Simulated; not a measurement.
# BaF₂: infrared lines

Frankdicksonite (BaF₂), cubic, space group Fm3̄m (No. 225); a = 6.195 Å. Zone-centre modes computed with r²SCAN by linear response (a plane-wave cutoff of 500 eV and 6 × 6 × 6 k-points), at the computed lattice constants. Each line is drawn with a width of 6 cm⁻¹, chosen for the plot; the lines are those of transverse modes, and the longitudinal ones of polar modes lie higher.

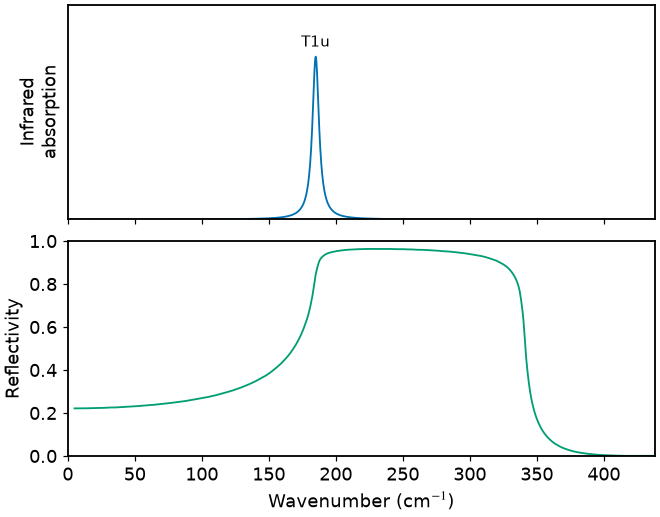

Of the 9 modes at the zone centre three are acoustic. The other 6 lie at two frequencies. Only the T1u mode at 185.0 cm⁻¹ shows in the infrared spectrum. The vibrations raise the dielectric constant from 2.27 (electrons alone) to 7.69. By the Lyddane–Sachs–Teller relation the longitudinal partner of the single infrared mode then lies at 340 cm⁻¹. More than 80 % of the light is reflected from about 185 to 335 cm⁻¹: the reststrahlen band. The reflectivity treats each mode as an oscillator whose damping is assumed to be 2 % of its frequency.

Run time: 36 s on 4 threads of Intel Xeon at 2.70GHz, shared host (DFPT phonons, r2SCAN, BaF2, 3 atoms, k-mesh 6×6×6, cutoff 500 eV).
